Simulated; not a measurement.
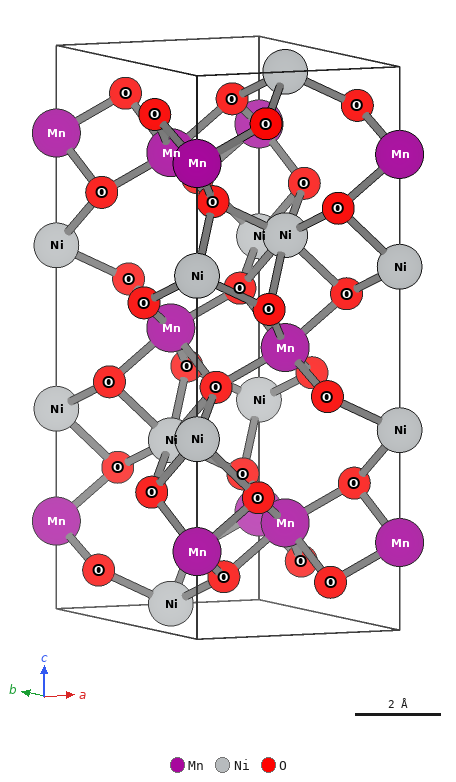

**Figure 1.** The input geometry (ball-and-stick view of the cell 3 times as large as that of the calculation, set on its symmetry axes, seen at an oblique angle). An atom can appear more than once, as a periodic image. Near neighbours in the periodic cell (some may lie outside the picture): Mn has 6 O at 1.89 to 1.94 Å; Ni has 6 O at 1.99 to 2.13 Å; O has 2 Mn at 1.89 to 1.94 Å and 2 Ni at 1.99 to 2.13 Å.

## Geometry relaxation of MnNiO3 (part 1 of 3)

- system: MnNiO3 (10 atoms in the cell)
- method: DFT r2SCAN, scalar-relativistic, plane waves, PAW, spin-polarised

The structure derives from a Materials Project entry. It belongs to a series of runs on one base structure; here: volume × 1.03, shape and atoms relaxed. Figures and captions count atoms from 1; the log counts them from 0 in places.

The input
```yaml
crystal:
  lattice:
    - [2.4644071823, 1.4228261501, 4.550556509]
    - [-2.4644071823, 1.4228261501, 4.550556509]
    - [0.0, -2.8456523002, 4.550556509]
  atoms:
    - { symbol: Mn, position: [0.1555908901, 0.1555908901, 0.1555908901], spin: 2.67 }
    - { symbol: Mn, position: [0.8444091099, 0.8444091099, 0.8444091099], spin: 2.67 }
    - { symbol: Ni, position: [0.3549968323, 0.3549968323, 0.3549968323], spin: -1.72 }
    - { symbol: Ni, position: [0.6450031677, 0.6450031677, 0.6450031677], spin: -1.72 }
    - { symbol: O, position: [0.2281175191, 0.9475102168, 0.5598100524] }
    - { symbol: O, position: [0.5598100524, 0.2281175191, 0.9475102168] }
    - { symbol: O, position: [0.9475102168, 0.5598100524, 0.2281175191] }
    - { symbol: O, position: [0.7718824809, 0.0524897832, 0.4401899476] }
    - { symbol: O, position: [0.0524897832, 0.4401899476, 0.7718824809] }
    - { symbol: O, position: [0.4401899476, 0.7718824809, 0.0524897832] }
basis:
  ecutwfc: 500
kpoints:
  mp_grid: { grid: [6, 6, 6] }
hamiltonian:
  xc: r2scan
scf:
  occupations: { method: gaussian, width: 0.02 }
output:
  forces: true
  stress: true
  eigenvalues: true
  populations: true
  write_density: true
  write_potential: true
  elf: true
  volumetric_format: npy
magnetization:
  spin_polarized: true
relax:
  adjacent_minimum: "off"
  f_tol: 0.01
  max_steps: 30
  cell: { stress_tol: 0.1, fix: [volume] }
```

Launch command:
```bash
dft run input.yaml --threads 2 --pin off --max-ram 5120MiB --backend cpu --events-out ev --progress --plain --runs-dir out
```

Log
```
Engine: dft, x86_64-unknown-linux-gnu
Pseudopotentials: kind: paw
Pseudopotential: Mn, paw, valence charge 15, recommended cutoff 500 eV (meta_gga), Mn.paw
Pseudopotential: Ni, paw, valence charge 18, recommended cutoff 500 eV (meta_gga), Ni.paw
Pseudopotential: O, paw, valence charge 6, recommended cutoff 500 eV (meta_gga), O.paw
Functional definition: r2SCAN
  parameter k0 = 0.174
  parameter k1 = 0.065
  parameter a1 = 4.9479
  exchange = r2scan_x(k0 = k0, k1 = k1, a1 = a1)
  correlation = r2scan_c
Crystal: 10 atoms, lattice volume = 95.737 Å³
Basis set: ecut = 500 eV, 2417 PW (Γ), exchange–correlation on 160×160×160 points (64 copies of the dense FFT grid, shifted against one another)
Bands: 67, of which v1, the nominal top of the filled ones, is band 51 counted from 1 (50 counted from 0)
Symmetry: 6 space group operations
Space group: R-3 (ITA 148), of the structure as read, at distance tolerance 4.6e-5 Å
Magnetic group: BNS 148.17 (UNI 1247), of the structure as read, at distance tolerance 4.6e-5 Å
k-points: 40 of 216
Non-local potential: Mn, projectors of the file, l = 0: 3, l = 1: 2, l = 2: 3, l = 3: 1
Non-local potential: Ni, projectors of the file, l = 0: 3, l = 1: 2, l = 2: 3, l = 3: 1
Non-local potential: O, projectors of the file, l = 0: 2, l = 1: 2, l = 2: 1
PAW form: soft (Blöchl's): semilocal exchange-correlation on the pseudo side does not see the compensation charge
PAW frozen core: Mn, regenerated for the run's functional (the file was generated under x = pbe(κ = 0.804, μ = 0.2195149727645171), c = pbe(β = 0.06672455060314922))
PAW frozen core: Ni, regenerated for the run's functional (the file was generated under x = pbe(κ = 0.804, μ = 0.2195149727645171), c = pbe(β = 0.06672455060314922))
PAW frozen core: O, regenerated for the run's functional (the file was generated under x = pbe(κ = 0.804, μ = 0.2195149727645171), c = pbe(β = 0.06672455060314922))
PAW one-centre angular grid: Mn, 590 points (default); XC on 160 Gauss nodes
PAW one-centre angular grid: Ni, 590 points (default); XC on 160 Gauss nodes
PAW one-centre angular grid: O, 302 points (default); XC on 160 Gauss nodes
Initial density: superposition of atomic densities (chi_scale 0.1, normalization cell, long waves kept (reshape's long-wave potential 0.01 eV rms))
Starting moments: Σ|m| = 8.78 μB on 4 of 10 sites
Initial wavefunctions: pseudopotential atomic-orbital guess
Functional: x = r2scan, c = r2scan; τ floored in thin density (d = 2e-4 eV/Å³)
SCF iter   1: F=—  HF=-22907.494002 eV  |F-HF|=—  |Δ(HF+E_count)|=         —  Δρ=1.08e-1 (↑1.08e-1 ↓6.87e-2)  dr2=1.53e1  dr2_τ=7.77e-2  dr2_m=1.73e0  M=2.000 μB ∫|m|=9.232 μB  β_m=1.00  ethr=3.10e-3  ⟨swp⟩=5.7  Hψ=17832  notcnv=0  defer=92
Mixer restart at iter 1: flushing history
preconditioner: auto → Resta (q_TF=auto, 2.757 Å⁻¹)  ε∞=7.9  [insulator: Δε(μ)=0.304 eV  Ē_g=12.072 eV  σ=0.020 eV  W_gap=1.00  n_scr=32 (ndim 8)  ℏωp=31.8 eV  f_vac=0.003  D(μ)=0.00/eV (n_scr^D=0)  ε∞_Penn≈7.9]
spin=Collinear: Resta preconditioning applied to the charge; magnetization (m = ρ↑ − ρ↓) channel mixes plain (no charge-response kernel on spin).
SCF iter   2: F=—  HF=-22909.284011 eV  |F-HF|=—  |Δ(HF+E_count)|=    1.79e0  Δρ=3.81e-2 (↑3.59e-2 ↓3.81e-2)  dr2=2.44e0  dr2_τ=5.28e-2  dr2_m=2.09e-1  M=2.000 μB ∫|m|=9.578 μB  β_m=1.00  ethr=3.10e-3  ⟨swp⟩=2.8  Hψ=11257  notcnv=0  defer=719  κ⁻¹=1.0e0(r=1)
SCF iter   3: F=—  HF=-22910.490484 eV  |F-HF|=—  |Δ(HF+E_count)|=    1.21e0  Δρ=2.26e-2 (↑2.26e-2 ↓2.15e-2)  dr2=1.02e0  dr2_τ=1.55e-2  dr2_m=6.04e-3  M=2.000 μB ∫|m|=9.579 μB  β_m=1.00  ethr=2.39e-3  ⟨swp⟩=2.0  Hψ=6515  notcnv=0  defer=719  κ⁻¹=5.1e-2(r=2)
SCF iter   4: F=—  HF=-22911.536343 eV  |F-HF|=—  |Δ(HF+E_count)|=    1.05e0  Δρ=1.23e-2 (↑1.14e-2 ↓1.23e-2)  dr2=3.37e-1  dr2_τ=4.88e-3  dr2_m=2.53e-3  M=2.000 μB ∫|m|=9.565 μB  β_m=1.00  ethr=9.96e-4  ⟨swp⟩=2.3  Hψ=7748  notcnv=0  defer=719  κ⁻¹=1.1e-2(r=3)
SCF iter   5: F=—  HF=-22911.831071 eV  |F-HF|=—  |Δ(HF+E_count)|=   2.95e-1  Δρ=5.58e-3 (↑5.58e-3 ↓4.75e-3)  dr2=5.91e-2  dr2_τ=7.25e-4  dr2_m=6.73e-4  M=2.000 μB ∫|m|=9.560 μB  β_m=1.00  ethr=3.30e-4  ⟨swp⟩=3.0  Hψ=10982  notcnv=0  defer=712  κ⁻¹=6.3e-4(r=4)
SCF iter   6: F=—  HF=-22911.862478 eV  |F-HF|=—  |Δ(HF+E_count)|=         —  Δρ=3.47e-3 (↑3.47e-3 ↓2.69e-3)  dr2=2.06e-2  dr2_τ=3.02e-4  dr2_m=1.23e-3  M=2.000 μB ∫|m|=9.567 μB  β_m=1.00  ethr=5.79e-5  ⟨swp⟩=3.4  Hψ=9768  notcnv=0  defer=711
Mixer restart at iter 6: flushing history
SCF iter   7: F=—  HF=-22911.873726 eV  |F-HF|=—  |Δ(HF+E_count)|=   1.12e-2  Δρ=2.31e-3 (↑2.31e-3 ↓2.17e-3)  dr2=1.32e-2  dr2_τ=1.69e-4  dr2_m=3.97e-5  M=2.000 μB ∫|m|=9.564 μB  β_m=1.00  ethr=2.02e-5  ⟨swp⟩=2.0  Hψ=5924  notcnv=0  defer=711  κ⁻¹=1.0e0(r=1)
SCF iter   8: F=—  HF=-22911.880190 eV  |F-HF|=—  |Δ(HF+E_count)|=   6.46e-3  Δρ=8.57e-4 (↑7.04e-4 ↓8.57e-4)  dr2=1.94e-3  dr2_τ=3.51e-5  dr2_m=7.57e-5  M=2.000 μB ∫|m|=9.563 μB  β_m=1.00  ethr=1.29e-5  ⟨swp⟩=2.5  Hψ=10009  notcnv=0  defer=711  κ⁻¹=8.2e-2(r=2)
SCF iter   9: F=—  HF=-22911.880610 eV  |F-HF|=—  |Δ(HF+E_count)|=   4.19e-4  Δρ=4.61e-4 (↑4.61e-4 ↓4.14e-4)  dr2=6.55e-4  dr2_τ=5.78e-6  dr2_m=8.58e-6  M=2.000 μB ∫|m|=9.567 μB  β_m=1.00  ethr=1.90e-6  ⟨swp⟩=2.3  Hψ=9197  notcnv=0  defer=711  κ⁻¹=7.5e-3(r=3)
SCF iter  10: F=—  HF=-22911.880988 eV  |F-HF|=—  |Δ(HF+E_count)|=   3.78e-4  Δρ=2.22e-4 (↑2.22e-4 ↓2.22e-4)  dr2=2.60e-4  dr2_τ=1.39e-6  dr2_m=1.89e-6  M=2.000 μB ∫|m|=9.571 μB  β_m=1.00  ethr=6.42e-7  ⟨swp⟩=2.8  Hψ=8991  notcnv=0  defer=711  κ⁻¹=2.5e-3(r=4)
SCF iter  11: F=—  HF=-22911.880963 eV  |F-HF|=—  |Δ(HF+E_count)|=   2.46e-5  Δρ=1.23e-4 (↑1.23e-4 ↓1.10e-4)  dr2=4.57e-5  dr2_τ=4.01e-7  dr2_m=1.00e-6  M=2.000 μB ∫|m|=9.571 μB  β_m=1.00  ethr=2.55e-7  ⟨swp⟩=2.4  Hψ=8536  notcnv=0  defer=711  κ⁻¹=6.0e-4(r=5)
SCF iter  12: F=—  HF=-22911.880972 eV  |F-HF|=—  |Δ(HF+E_count)|=   8.79e-6  Δρ=1.11e-4 (↑1.11e-4 ↓8.87e-5)  dr2=1.46e-5  dr2_τ=1.81e-7  dr2_m=4.87e-7  M=2.000 μB ∫|m|=9.570 μB  β_m=1.00  ethr=4.48e-8  ⟨swp⟩=2.5  Hψ=8949  notcnv=0  defer=711  κ⁻¹=3.1e-4(r=6)
SCF iter  13: F=—  HF=-22911.881011 eV  |F-HF|=—  |Δ(HF+E_count)|=   3.95e-5  Δρ=4.25e-5 (↑4.25e-5 ↓3.83e-5)  dr2=3.46e-6  dr2_τ=5.90e-8  dr2_m=1.18e-7  M=2.000 μB ∫|m|=9.571 μB  β_m=1.00  ethr=1.43e-8  ⟨swp⟩=2.0  Hψ=9571  notcnv=0  defer=711  κ⁻¹=5.0e-5(r=7)
SCF iter  14: F=—  HF=-22911.881016 eV  |F-HF|=—  |Δ(HF+E_count)|=   4.38e-6  Δρ=2.24e-5 (↑2.03e-5 ↓2.24e-5)  dr2=1.33e-6  dr2_τ=1.50e-8  dr2_m=8.29e-9  M=2.000 μB ∫|m|=9.571 μB  β_m=1.00  ethr=3.39e-9  ⟨swp⟩=2.5  Hψ=9302  notcnv=0  defer=711  κ⁻¹=1.3e-5(r=8)
SCF iter  15: F=—  HF=-22911.881017 eV  |F-HF|=—  |Δ(HF+E_count)|=   1.41e-6  Δρ=1.10e-5 (↑1.10e-5 ↓8.86e-6)  dr2=2.60e-7  dr2_τ=3.59e-9  dr2_m=7.98e-9  M=2.000 μB ∫|m|=9.571 μB  β_m=1.00  ethr=1.31e-9  ⟨swp⟩=2.0  Hψ=9333  notcnv=0  defer=711  κ⁻¹=7.7e-6(r=8)
SCF iter  16: F=—  HF=-22911.881017 eV  |F-HF|=—  |Δ(HF+E_count)|=   1.12e-7  Δρ=6.94e-6 (↑6.94e-6 ↓5.68e-6)  dr2=6.99e-8  dr2_τ=1.12e-9  dr2_m=7.92e-10  M=2.000 μB ∫|m|=9.571 μB  β_m=1.00  ethr=2.55e-10  ⟨swp⟩=2.1  Hψ=8514  notcnv=0  defer=711  κ⁻¹=1.6e-5(r=8)
SCF iter  17: F=—  HF=-22911.881017 eV  |F-HF|=—  |Δ(HF+E_count)|=   4.42e-8  Δρ=3.77e-6 (↑3.77e-6 ↓3.39e-6)  dr2=2.17e-8  dr2_τ=3.76e-10  dr2_m=2.85e-10  M=2.000 μB ∫|m|=9.571 μB  β_m=1.00  ethr=6.85e-11  ⟨swp⟩=2.5  Hψ=9784  notcnv=0  defer=711  κ⁻¹=2.5e-5(r=8)
SCF iter  18: F=-22911.881017 eV  HF=-22911.881017 eV  |F-HF|=4.59e-9  |Δ(HF+E_count)|=   4.69e-8  Δρ=2.45e-6 (↑2.45e-6 ↓1.86e-6)  dr2=1.46e-8  dr2_τ=8.52e-11  dr2_m=1.66e-10  M=2.000 μB ∫|m|=9.571 μB  ethr=2.12e-11  ⟨swp⟩=12.7  Hψ=38433  notcnv=0
SCF 1 converged in 18 iterations: F = -22911.881017 eV  dr2 = 1.46e-8
  greatest PAW one-centre occupation: 1.003 electrons in one spin orbital (limit 2), on the Ni atom at site 3 (counted from 0), in its partial waves of l = 1
relax step   1: F+E_penalty+E_count = -22911.88101736 eV  Δ(F+E_penalty+E_count) = +0.000e0 eV  max|allowed force component| = 1.434e-1 eV/Å  Δτ_max = 0.0000 Å  P = -6.501 GPa  Ω = 95.737 Å³  fix = [volume]  reactions: volume -6.501 GPa  (18 SCF iters, dr2 threshold 1.00e-7 eV, accepted)
Basis set: ecut = 500 eV, 2393 PW (Γ), exchange–correlation on 160×160×160 points (64 copies of the dense FFT grid, shifted against one another)
Initial density: handed on by an earlier stage of this run
Starting moments: Σ|m| = 8.78 μB on 4 of 10 sites; this step starts from the density that it was given
Initial wavefunctions: those handed on with the density
iter 1 solved again at ethr=9.01e-7 eV; its pass at ethr=3.10e-3 eV (dr2=9.19e-4 eV) is discarded
```

Run time: the r2SCAN fixed-volume relaxation behind this (10 atoms in its input) took 5.5 min on 2 threads of Intel Xeon at 2.7 GHz, with a peak memory of 1.1 GiB. The host was shared, and the program was a development build.
